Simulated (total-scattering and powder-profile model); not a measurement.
# BeS on a powder diffractometer, simulated

BeS (space group F4̄3m, No. 216); a = 4.850 Å. The scan is simulated, not measured: kinematic lines for Cu Kα₁ and Kα₂ radiation, an instrument's peak width, crystallites of 25 nm and a microstrain of 0.02 %, a background and counting noise; each point is the mean of nine steps.

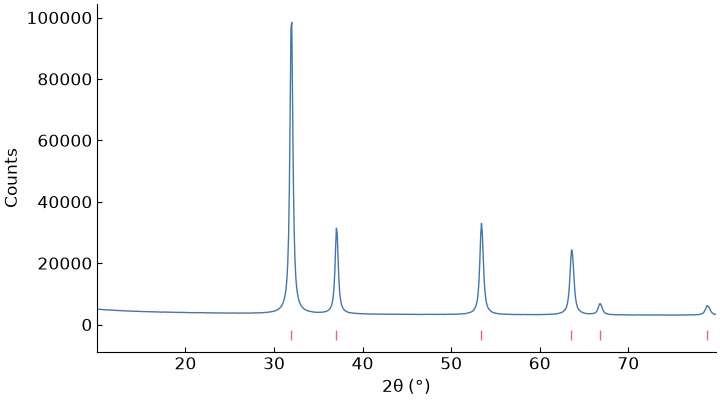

The ticks mark the lines that reach 0.4 % of the strongest; all six that reach 3 % of the strongest form maxima of their own. The highest peak, at 31.96°, is (111) with d = 2.800 Å. Kα₂ sets a second peak of half the height beside each line, 0.18° higher for (311) at 63.6°, where a line is 0.43° wide, so that the two merge.
